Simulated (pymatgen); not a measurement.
# K₂CoS₂: X-ray and neutron lines compared

K₂CoS₂, orthorhombic, space group Ibam (No. 72), with a = 6.817 Å, b = 12.703 Å and c = 5.941 Å (computed by DFT). Both patterns were computed from this one structure by kinematic theory, for Cu Kα radiation (1.5418 Å) and neutrons of 1.1545 Å (nuclear scattering alone). The axis d doesn’t depend on the wavelength, so lines of the same planes stand at the same place.

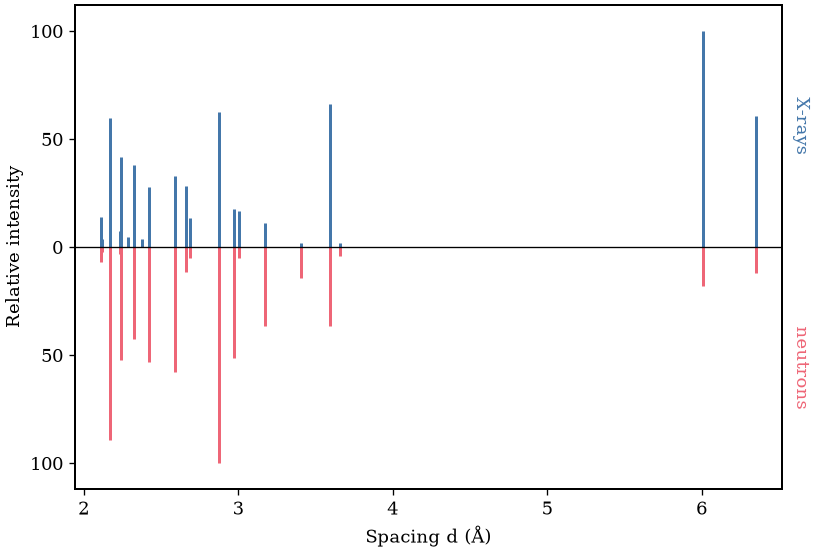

In the range that both cover, (110) (d = 6.006 Å) is the strongest line with X-rays and (211) (d = 2.879 Å) with neutrons. (211) goes from 63 % with X-rays to 100 % with neutrons. (110) goes from 100 % with X-rays to 18 % with neutrons. X-rays scatter from electrons, so Co with 27 of them outweighs S with 16, and the atoms' scattering falls off towards small d. Neutrons scatter from nuclei, without such a fall-off, and with scattering lengths that have nothing to do with the number of electrons: 2.5 fm for Co, 3.7 fm for K and 2.8 fm for S. The X-ray pattern was computed with B factors of 0.3 to 0.4 Å², the neutron pattern with the atoms at rest. Both patterns are scaled to their strongest line in the range shown; lines under about 2 % are missing. Whether K₂CoS₂ takes this structure at room conditions isn't tested here.

Wall times of the underlying runs (pymatgen, K2CoS2), all on 1 thread of Arm Neoverse V2, shared host:

| run | wall time |
| --- | --- |
| X-ray powder pattern | 1.2 s |
| neutron powder pattern | 1.2 s |
